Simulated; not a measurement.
# Counting the atoms in a cell of GdCu₂

GdCu₂, orthorhombic, space group Imma (No. 74), with a = 4.340 Å, b = 6.918 Å and c = 7.373 Å. This is the relaxed structure, by PBE.

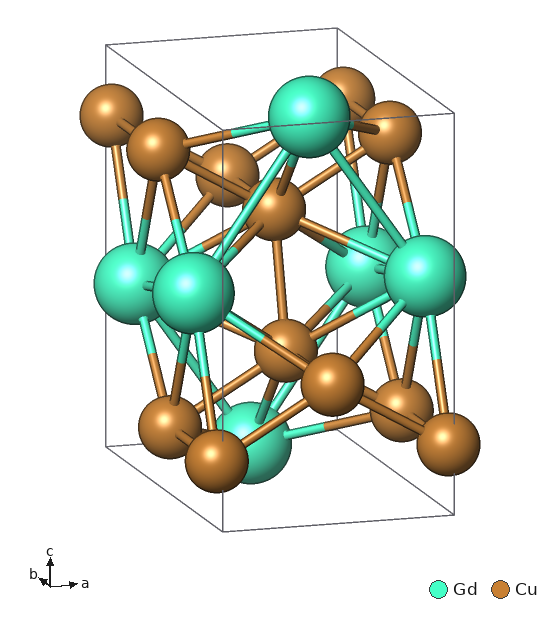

The picture shows more atoms than one cell owns: a corner is shared by eight cells, an edge by four and a face by two. That gives:

| element | place | drawn | share of each | atoms |
| --- | --- | --- | --- | --- |
| Gd | on a face | 4 | 1/2 | 2 |
| Gd | inside | 2 | 1 | 2 |
| Cu | on a face | 8 | 1/2 | 4 |
| Cu | inside | 4 | 1 | 4 |

So the cell holds 4 Gd and 8 Cu, which is four formula units of GdCu₂.

Its volume is 221.37 Å³ and the atoms in it weigh 1137.37 u, so the density is 1137.37 × 1.6605 / 221.37 = 8.53 g/cm³.

The run (cell relaxation, PBE, spin-polarised, GdCu2, 6 atoms, k-mesh 8×8×8, cutoff 420 eV) took 4.1 min on 8 threads of Arm Neoverse V1, shared host.
